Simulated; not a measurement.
# C2H3NSe: one molecule under many settings

Aim: run C2H3NSe under a spread of inputs, and see what each costs and gives.

Computed with an electronic-structure code, Gaussian basis. Level: the settings change from run to run.

**1. The molecule**

The geometry comes from an earlier relaxation with PBE0-D4 in a triple-zeta def2 set; it is a stationary point, not always the lowest conformer.

SMILES `C[Se]C#N`, 7 atoms, charge 0, spin multiplicity 1.

Atoms are counted from 1 here; the program's logs count them from 0.

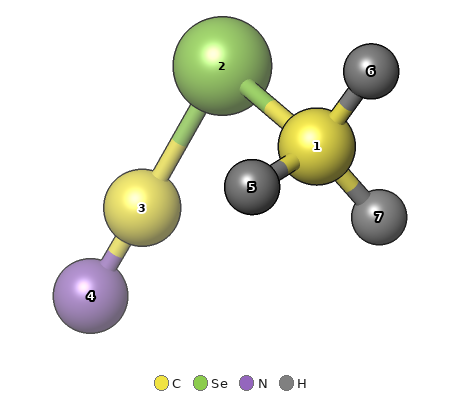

The geometry (carbon yellow, selenium green, nitrogen purple, hydrogen grey); atoms are numbered from 1 in the order of the file.

**2. B2GP-PLYP/def2-mTZVPP**

Set apart from the defaults: charge +1, multiplicity 2, density fitting with cc-pVTZ-jkfit.

in.yaml reads:

```yaml
crystal:
  periodic: [false, false, false]
  atoms:
    - {symbol: C, position_ang: [-0.645385, 0.741782, -0.239941]}
    - {symbol: Se, position_ang: [0.723142, 0.345525, 1.090100]}
    - {symbol: C, position_ang: [1.173417, -1.303941, 0.440303]}
    - {symbol: N, position_ang: [1.474844, -2.347472, 0.048744]}
    - {symbol: H, position_ang: [-0.199220, 0.760775, -1.230568]}
    - {symbol: H, position_ang: [-1.023135, 1.729549, 0.021912]}
    - {symbol: H, position_ang: [-1.442362, 0.005881, -0.176349]}
basis:
  gaussian: {orbitals: def2-mTZVPP, fitting: {mean_field: cc-pVTZ-jkfit}}
total_charge: 1
magnetization: {spin_polarized: true, initial_magnetization: 1}
hamiltonian: {xc: {name: B2GP-PLYP}}
output: {forces: true}
```

Started as:

```sh
$ dft run in.yaml --threads 2 --pin off --events-out ev --progress --plain --max-ram 4352MiB
```

Standard output:

```text
Functional definition: B2GP-PLYP
  name "B2GP-PLYP"
  cite "Karton, Tarnopolsky, Lamère, Schatz & Martin, J. Phys. Chem. A 112, 12868 (2008) doi:10.1021/jp801805p"
  cite "Becke, Phys. Rev. A 38, 3098 (1988) doi:10.1103/PhysRevA.38.3098"
  cite "Lee, Yang & Parr, Phys. Rev. B 37, 785 (1988) doi:10.1103/PhysRevB.37.785"
  parameter a = 0.65
  parameter c = 0.36
  exchange = (1 - a)*b88_x + a*exact_x
  correlation = (1 - c)*lyp_c + c*(mp2_os + mp2_ss)
534 factors; integrals over basis functions are off by at most 2.1e-1 eV
mean field evaluation 1: about -68917.5009 eV, gradient 4.4e1 eV
mean field evaluation 2: about -68917.5021 eV, gradient 4.4e1 eV
mean field evaluation 4: about -68924.9149 eV, gradient 2.0e1 eV
mean field evaluation 8: about -68926.8892 eV, gradient 4.6e-1 eV
mean field evaluation 16: about -68926.9053 eV, gradient 1.8e-2 eV
mean field -68926.90532543 eV, -2533.0170503750 hartree, gradient 8.6e-6 eV, S^2 0.803504; 0 other end points of the search recorded, 0 dependent functions left out
12 core orbitals not correlated: weight in the atoms' cores, before any rotation towards them, 1.000 or more for the frozen orbitals, at most 0.000 for the correlated occupied ones
reference -68926.90543142 eV, -2533.0170542701 hartree; 16, 15 occupied and 85, 86 virtual orbitals, 534 factors
second order -20.55902538 eV of doubles, -0.00000000 eV of singles
the calculation of the forces begins
Total energy: -68934.30668056 eV, -2533.2890451591 hartree
Atom 0 at    -0.645385     0.741782    -0.239941 Å, force    -0.308581     0.553165     0.032309 eV/Å
Atom 1 at     0.723142     0.345525     1.090100 Å, force    -0.071160    -0.219914    -0.241365 eV/Å
Atom 2 at     1.173417    -1.303941     0.440303 Å, force    -0.093171     0.559403     0.290559 eV/Å
Atom 3 at     1.474844    -2.347472     0.048744 Å, force     0.147739    -0.505007    -0.187292 eV/Å
Atom 4 at    -0.199220     0.760775    -1.230568 Å, force     0.163435    -0.135329     0.017173 eV/Å
Atom 5 at    -1.023135     1.729549     0.021912 Å, force     0.062180    -0.078265     0.017289 eV/Å
Atom 6 at    -1.442362     0.005881    -0.176349 Å, force     0.099558    -0.174054     0.071328 eV/Å
Dipole moment:    -0.453686     0.709730    -0.026922 e Å
```

It took 8.5 s on 2 threads of Arm Neoverse V2, shared host; peak memory 0.28 GiB.

Largest force 0.637 eV/Å, ⟨S²⟩ 0.804.

**3. wPBEh/def2-TZVPD**

Set apart from the defaults: atoms shaken by 0.03 Å.

in.yaml reads:

```yaml
crystal:
  periodic: [false, false, false]
  atoms:
    - {symbol: C, position_ang: [-0.644211, 0.730591, -0.240128]}
    - {symbol: Se, position_ang: [0.690611, 0.386311, 1.083530]}
    - {symbol: C, position_ang: [1.225739, -1.290109, 0.435303]}
    - {symbol: N, position_ang: [1.467426, -2.337306, 0.006915]}
    - {symbol: H, position_ang: [-0.204138, 0.739115, -1.217129]}
    - {symbol: H, position_ang: [-1.048674, 1.742165, -0.028982]}
    - {symbol: H, position_ang: [-1.441676, 0.008376, -0.198598]}
basis:
  gaussian: {orbitals: def2-TZVPD}
hamiltonian: {xc: {name: wPBEh}}
output: {forces: true}
```

The command is unchanged.

Standard output:

```text
Functional definition: wPBEh
  name "wPBEh"
  cite "Heyd, Scuseria & Ernzerhof, J. Chem. Phys. 118, 8207 (2003) doi:10.1063/1.1564060"
  cite "Krukau, Vydrov, Izmaylov & Scuseria, J. Chem. Phys. 125, 224106 (2006) doi:10.1063/1.2404663"
  cite "Heyd & Scuseria, J. Chem. Phys. 120, 7274 (2004) doi:10.1063/1.1668634"
  cite "Ernzerhof & Perdew, J. Chem. Phys. 109, 3313 (1998) doi:10.1063/1.476928"
  cite "Perdew, Burke & Ernzerhof, Phys. Rev. Lett. 77, 3865 (1996) doi:10.1103/PhysRevLett.77.3865"
  parent pbe
  parameter a = 0.25
  parameter omega = 0.11/bohr
  exchange = wpbe_x - a*pbe_x_sr(omega) + a*exact_x_sr(omega)
  correlation = pbe_c
1133 factors; their error is unknown
111 factors; integrals over basis functions are off by at most 6.8e-6 eV
mean field evaluation 1: about -68940.1286 eV, gradient 6.9e1 eV
mean field evaluation 2: about -68897.5640 eV, gradient 1.4e2 eV
mean field evaluation 4: about -68949.9542 eV, gradient 1.8e1 eV
mean field evaluation 8: about -68950.5850 eV, gradient 1.0e-1 eV
mean field evaluation 16: about -68950.8713 eV, gradient 3.1e-4 eV
mean field -68950.87134174 eV, -2533.8977852298 hartree, gradient 2.3e-5 eV, S^2 0.000000; 0 other end points of the search recorded, 0 dependent functions left out
the calculation of the forces begins
reference -68950.87138777 eV, -2533.8977869212 hartree; 28, 28 occupied and 167, 167 virtual orbitals, 1133 factors
Total energy: -68950.87138777 eV, -2533.8977869212 hartree
Atom 0 at    -0.644211     0.730591    -0.240128 Å, force    -0.655980     0.861151    -0.104561 eV/Å
Atom 1 at     0.690611     0.386311     1.083530 Å, force     0.755315    -0.816521     0.247356 eV/Å
Atom 2 at     1.225739    -1.290109     0.435303 Å, force    -0.447677     0.432703     0.055721 eV/Å
Atom 3 at     1.467426    -2.337306     0.006915 Å, force     0.072479     0.343663     0.183819 eV/Å
Atom 4 at    -0.204138     0.739115    -1.217129 Å, force     0.268743     0.008410    -0.510979 eV/Å
Atom 5 at    -1.048674     1.742165    -0.028982 Å, force     0.268882    -0.571189     0.009100 eV/Å
Atom 6 at    -1.441676     0.008376    -0.198598 Å, force    -0.261762    -0.258216     0.119545 eV/Å
Dipole moment:    -0.463516     0.779262     0.017747 e Å
```

Wall time 5.5 s (2 threads of Arm Neoverse V2, shared host); peak memory 0.48 GiB.

Largest force 1.139 eV/Å, dipole 4.36 D.

**4. r2SCAN0/6-31G**

Set apart from the defaults: a point charge of 0.50 e beside it, D3(BJ) with three-body dispersion, high accuracy.

in.yaml reads:

```yaml
crystal:
  periodic: [false, false, false]
  atoms:
    - {symbol: C, position_ang: [-0.645385, 0.741782, -0.239941]}
    - {symbol: Se, position_ang: [0.723142, 0.345525, 1.090100]}
    - {symbol: C, position_ang: [1.173417, -1.303941, 0.440303]}
    - {symbol: N, position_ang: [1.474844, -2.347472, 0.048744]}
    - {symbol: H, position_ang: [-0.199220, 0.760775, -1.230568]}
    - {symbol: H, position_ang: [-1.023135, 1.729549, 0.021912]}
    - {symbol: H, position_ang: [-1.442362, 0.005881, -0.176349]}
basis:
  gaussian: {orbitals: 6-31G, point_charges: [{charge: 0.50, position_ang: [6.381, -0.671, -0.332]}]}
hamiltonian: {xc: {name: r2SCAN0}, dispersion: d3bjatm}
accuracy: high
output: {forces: true}
```

Same command.

Standard output:

```text
Functional definition: r2SCAN0
  name "r2SCAN0"
  cite "Bursch, Neugebauer, Ehlert & Grimme, J. Chem. Phys. 156, 134105 (2022) doi:10.1063/5.0086040"
  cite "Furness, Kaplan, Ning, Perdew & Sun, J. Phys. Chem. Lett. 11, 8208 (2020) doi:10.1021/acs.jpclett.0c02405"
  cite "Furness, Kaplan, Ning, Perdew & Sun, J. Phys. Chem. Lett. 11, 9248 (2020) doi:10.1021/acs.jpclett.0c03077"
  parent r2scan
  parameter a = 0.25
  parameter k0 = 0.174
  parameter k1 = 0.065
  parameter a1 = 4.9479
  exchange = (1 - a)*r2scan_x(k0 = k0, k1 = k1, a1 = a1) + a*exact_x
  correlation = r2scan_c
1356 factors; integrals over basis functions are off by at most 4.3e-9 eV
mean field evaluation 1: about -68941.6959 eV, gradient 4.7e1 eV
mean field evaluation 2: about -68929.3657 eV, gradient 8.4e1 eV
mean field evaluation 4: about -68946.8503 eV, gradient 4.3e0 eV
mean field evaluation 8: about -68947.0681 eV, gradient 1.8e-1 eV
mean field evaluation 16: about -68947.0681 eV, gradient 4.9e-6 eV
mean field -68947.06814472 eV, -2533.7580203171 hartree, gradient 3.8e-8 eV, S^2 0.000000; 0 other end points of the search recorded, 0 dependent functions left out
the calculation of the forces begins
reference -68947.06814511 eV, -2533.7580203316 hartree; 28, 28 occupied and 34, 34 virtual orbitals, 1356 factors
Total energy: -68947.11454178 eV, -2533.7597253776 hartree
Atom 0 at    -0.645385     0.741782    -0.239941 Å, force    -0.369396     0.173607    -0.344145 eV/Å
Atom 1 at     0.723142     0.345525     1.090100 Å, force     0.256994     0.443312     0.654633 eV/Å
Atom 2 at     1.173417    -1.303941     0.440303 Å, force    -0.350432     1.233211     0.500134 eV/Å
Atom 3 at     1.474844    -2.347472     0.048744 Å, force     0.593927    -1.831777    -0.714417 eV/Å
Atom 4 at    -0.199220     0.760775    -1.230568 Å, force    -0.111631     0.010550     0.045221 eV/Å
Atom 5 at    -1.023135     1.729549     0.021912 Å, force    -0.029616    -0.091782    -0.090835 eV/Å
Atom 6 at    -1.442362     0.005881    -0.176349 Å, force     0.034480     0.088092    -0.050149 eV/Å
Dipole moment:    -0.537591     0.753281    -0.024855 e Å
```

Wall time 6 s (2 threads of Arm Neoverse V2, shared host).

Largest force 2.054 eV/Å, dipole 4.45 D.

**5. wB97X/x2c-TZVPPall**

Set apart from the defaults: charge +1, multiplicity 2, atoms shaken by 0.08 Å, density fitting with cc-pVTZ-jkfit, high accuracy.

in.yaml reads:

```yaml
crystal:
  periodic: [false, false, false]
  atoms:
    - {symbol: C, position_ang: [-0.683299, 0.897737, -0.211224]}
    - {symbol: Se, position_ang: [0.736358, 0.181052, 1.052711]}
    - {symbol: C, position_ang: [1.103081, -1.160526, 0.365261]}
    - {symbol: N, position_ang: [1.548669, -2.325778, 0.110044]}
    - {symbol: H, position_ang: [-0.117974, 0.749571, -1.167141]}
    - {symbol: H, position_ang: [-1.103041, 1.679103, 0.117436]}
    - {symbol: H, position_ang: [-1.498599, -0.060302, -0.211465]}
basis:
  gaussian: {orbitals: x2c-TZVPPall, fitting: {mean_field: cc-pVTZ-jkfit}}
total_charge: 1
magnetization: {spin_polarized: true, initial_magnetization: 1}
hamiltonian: {xc: {name: wB97X}}
accuracy: high
```

Same command.

Standard output:

```text
Functional definition: wB97X
  name "wB97X"
  cite "Chai & Head-Gordon, J. Chem. Phys. 128, 084106 (2008) doi:10.1063/1.2834918"
  cite "Becke, J. Chem. Phys. 107, 8554 (1997) doi:10.1063/1.475007"
  parameter omega = 0.3/bohr
  parameter cx = 0.157706
  parameter cx1 = 0.726479
  parameter cx2 = 1.04760
  parameter cx3 = -5.70635
  parameter cx4 = 13.2794
  parameter css1 = -4.33879
  parameter css2 = 18.2308
  parameter css3 = -31.7430
  parameter css4 = 17.2901
  parameter cos1 = 2.37031
  parameter cos2 = -11.3995
  parameter cos3 = 6.58405
  parameter cos4 = -3.78132
  # The coefficients of nought are those of the uniform gas.
  exchange = spin_sum(e_x_unif_sr(omega)*poly(b97_u_x, 1 - cx, cx1, cx2, cx3, cx4)) + cx*exact_x_sr(omega)
      + exact_x_lr(omega)
  correlation = spin_sum(e_c_pw_same_spin*poly(b97_u_same, 1, css1, css2, css3, css4))
      + integral(e_c_pw_opposite_spin*poly(b97_u_opposite, 1, cos1, cos2, cos3, cos4))
534 factors; integrals over basis functions are off by at most 6.9e-1 eV
534 factors; integrals over basis functions are off by at most 3.9e-7 eV
mean field evaluation 1: about -69715.4021 eV, gradient 4.2e1 eV
mean field evaluation 2: about -69710.0824 eV, gradient 5.5e1 eV
mean field evaluation 4: about -69723.8047 eV, gradient 4.4e0 eV
mean field evaluation 8: about -69723.9611 eV, gradient 2.5e-1 eV
mean field evaluation 16: about -69723.9690 eV, gradient 5.2e-3 eV
mean field evaluation 32: about -69723.9690 eV, gradient 2.5e-6 eV
mean field -69723.96897904 eV, -2562.3085993761 hartree, gradient 8.0e-8 eV, S^2 0.815283; 2 other end points of the search recorded, 0 dependent functions left out
reference -69723.96897633 eV, -2562.3085992765 hartree; 28, 27 occupied and 155, 156 virtual orbitals, 534 factors
Total energy: -69723.96897633 eV, -2562.3085992765 hartree
Relativity: scalar
```

It took 45 s on 2 threads of Arm Neoverse V2, shared host; peak memory 0.96 GiB.

⟨S²⟩ 0.815.

(Part 1 of 2 ends here.)
